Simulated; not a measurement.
**CH₆BNZn: inputs that go wrong**

Aim: try 3 inputs for CH₆BNZn as typed, read how each ends, and find what has to change.

Method: the settings change from run to run; program: unnamed code, Gaussian basis.

### 1 The geometry

The geometry comes from an earlier relaxation with PBE0-D4 in a triple-zeta def2 set; it is a stationary point, not always the lowest conformer.

SMILES `B[CH2][Zn][NH2]`, 10 atoms, charge 0, spin multiplicity 1.

Atoms are counted from 1 here; the program's logs count them from 0.

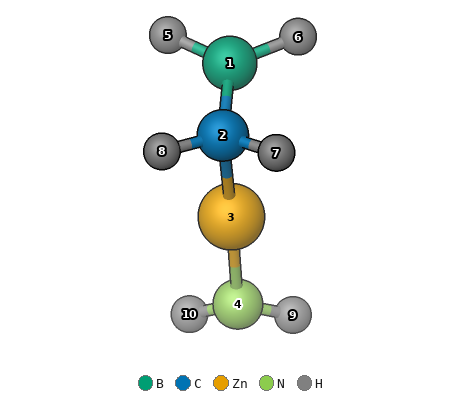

The geometry (boron teal, carbon blue, zinc amber, nitrogen green, hydrogen grey); atoms are numbered from 1 in the order of the file.

### 2 Try 1

Contents of in.yaml:

```yaml
crystal:
  periodic: [true, true, true]
  atoms:
    - {symbol: B, position_ang: [-1.519503, -0.281552, -0.846485]}
    - {symbol: C, position_ang: [-0.478834, -1.298609, -0.485199]}
    - {symbol: Zn, position_ang: [0.615246, 0.135931, 0.346490]}
    - {symbol: N, position_ang: [1.805368, 1.232816, 1.168838]}
    - {symbol: H, position_ang: [-1.444889, 0.335423, -1.875880]}
    - {symbol: H, position_ang: [-2.390130, 0.009142, -0.069667]}
    - {symbol: H, position_ang: [-0.643721, -1.993126, 0.341160]}
    - {symbol: H, position_ang: [0.188002, -1.706583, -1.247619]}
    - {symbol: H, position_ang: [1.555569, 1.656958, 2.050096]}
    - {symbol: H, position_ang: [2.312912, 1.909600, 0.618265]}
basis:
  gaussian: {orbitals: def2-TZVPD, nuclear_model: gaussian, point_charges: [{charge: 1.00, position_ang: [4.866, 0.738, -0.594]}]}
hamiltonian: {xc: {name: HF}}
correlation: {method: mp2}
output: {forces: true}
```

Launch:

```console
$ dft run in.yaml --threads 4 --pin off --events-out ev --progress --plain --max-ram 10444MiB
```

The log of the run:

```text
Error: YAML parse error: error: line 2 column 3: crystal: missing field `lattice` (a structure is typed as `lattice` and `atoms`, a molecule's as `atoms` in Å alone, or read from a run's directory, `checkpoint`)
 --> <input>:2:3
  |
1 | crystal:
2 |   periodic: [true, true, true]
  |   ^ crystal: missing field `lattice` (a structure is typed as `lattice` and `atoms`, a molecule's as `atoms` in Å alone, or read from a run's directory, `checkpoint`)
3 |   atoms:
4 |     - {symbol: B, position_ang: [-1.519503, -0.281552, -0.846485]}
  |
```

Wall time 0.05 s (4 threads of Arm Neoverse V1, shared host).

What is wrong: The program refused the input. The molecule is marked periodic without a cell. Fix: set periodic to false, or give a lattice, and remove the point charge.

### 3 Try 2

Contents of in.yaml:

```yaml
crystal:
  periodic: [false, false, false]
  atoms:
    - {symbol: B, position_ang: [-1.519503, -0.281552, -0.846485]}
    - {symbol: C, position_ang: [-0.478834, -1.298609, -0.485199]}
    - {symbol: Zn, position_ang: [0.615246, 0.135931, 0.346490]}
    - {symbol: N, position_ang: [1.805368, 1.232816, 1.168838]}
    - {symbol: H, position_ang: [-1.444889, 0.335423, -1.875880]}
    - {symbol: H, position_ang: [-2.390130, 0.009142, -0.069667]}
    - {symbol: H, position_ang: [-0.643721, -1.993126, 0.341160]}
    - {symbol: H, position_ang: [0.188002, -1.706583, -1.247619]}
    - {symbol: H, position_ang: [1.555569, 1.656958, 2.050096]}
    - {symbol: H, position_ang: [2.312912, 1.909600, 0.618265]}
basis:
  gaussian: {orbitals: def2-SVPD}
total_charge: -1
magnetization: {spin_polarized: true, initial_magnetization: 1}
hamiltonian: {xc: {name: HF}}
correlation: {method: mp2, frozen_orbitals: {B: 0}}
accuracy: high
output: {forces: true}
```

The command is unchanged.

The log of the run:

```text
Functional definition: HF
  name "HF"
  cite "Fock, Z. Phys. 61, 126 (1930) doi:10.1007/BF01340294"
  parent pbe
  exchange = exact_x
  correlation = 0
Error: "frozen_orbitals" has no count for C
```

Wall time 0.05 s (4 threads of Arm Neoverse V1, shared host).

What is wrong: The program refused the input. Frozen orbitals are typed for one element alone, and the program wants a count for each. It also asks for charge -1 and multiplicity 2, another species or state than the molecule above. Fix: leave frozen_orbitals out, or give every element a count that its core really has, and set charge and spin to those of the species named.

### 4 Try 3

Contents of in.yaml:

```yaml
crystal:
  periodic: [false, false, false]
  atoms:
    - {symbol: B, position_ang: [-1.519503, -0.281552, -0.846485]}
    - {symbol: C, position_ang: [-0.478834, -1.298609, -0.485199]}
    - {symbol: Zn, position_ang: [0.615246, 0.135931, 0.346490]}
    - {symbol: N, position_ang: [1.805368, 1.232816, 1.168838]}
    - {symbol: H, position_ang: [-1.444889, 0.335423, -1.875880]}
    - {symbol: H, position_ang: [-2.390130, 0.009142, -0.069667]}
    - {symbol: H, position_ang: [-0.643721, -1.993126, 0.341160]}
    - {symbol: H, position_ang: [0.188002, -1.706583, -1.247619]}
    - {symbol: H, position_ang: [1.555569, 1.656958, 2.050096]}
    - {symbol: H, position_ang: [2.312912, 1.909600, 0.618265]}
basis:
  gaussian: {orbitals: STO-3G, final_grid: {core_spheres: 1, valence_spheres: 1, degree: 5}}
magnetization: {spin_polarized: true, initial_magnetization: 2}
hamiltonian: {xc: {name: PBE}}
```

Launched as before.

The log of the run:

```text
Functional definition: PBE
  name "PBE"
  cite "Perdew, Burke & Ernzerhof, Phys. Rev. Lett. 77, 3865 (1996) doi:10.1103/PhysRevLett.77.3865"
  parent pbe
  parameter kappa = 0.804
  parameter beta = 0.06672455060314922
  exchange = pbe_x(kappa = kappa, mu = beta*pi^2/3)
  correlation = pbe_c(beta = beta)
446 factors; integrals over basis functions are off by at most 2.8e-4 eV
mean field evaluation 1: about -50227.3614 eV, gradient 1.8e2 eV
mean field evaluation 2: about -50766.7760 eV, gradient 7.4e1 eV
mean field evaluation 4: about -49467.8398 eV, gradient 2.3e2 eV
mean field evaluation 8: about -50773.9005 eV, gradient 1.1e2 eV
mean field evaluation 16: about -51068.0447 eV, gradient 1.1e-1 eV
mean field evaluation 32: about -51044.2508 eV, gradient 4.1e1 eV
mean field evaluation 64: about -51067.3616 eV, gradient 2.0e0 eV
mean field -51068.04510891 eV, -1876.7160425881 hartree, gradient 4.0e-6 eV, S^2 2.112392; 7 other end points of the search recorded, 0 dependent functions left out
reference -51068.04512032 eV, -1876.7160430074 hartree; 28, 26 occupied and 11, 13 virtual orbitals, 446 factors
Total energy: -51068.04512032 eV, -1876.7160430074 hartree
```

It took 0.85 s on 4 threads of Arm Neoverse V1, shared host.

Diagnosis: The run converged, but a converged run isn't a right one. The integration grid is far too coarse. The minimal basis stays a large error of its own. It also asks for charge 0 and multiplicity 3, another species or state than the molecule above. Its energy carries the error of the grid. To mend it, drop final_grid and take the default grid, and set charge and spin to those of the species named.

### 5 How the tries ended

```csv
try,level,ended,cause,time
1,MP2/def2-TZVPD,refused,the molecule is marked periodic without a cell,0.05 s
2,MP2/def2-SVPD,refused,"frozen orbitals are typed for one element alone, and the program wants a count for each",0.05 s
3,PBE/STO-3G,converged,the integration grid is far too coarse,0.85 s
```

In words: 2 refused, 1 converged. A refusal costs next to no computing time. The dangerous case is the input that converges on a wrong geometry, charge, spin, basis or grid: often only a look at the input shows it.
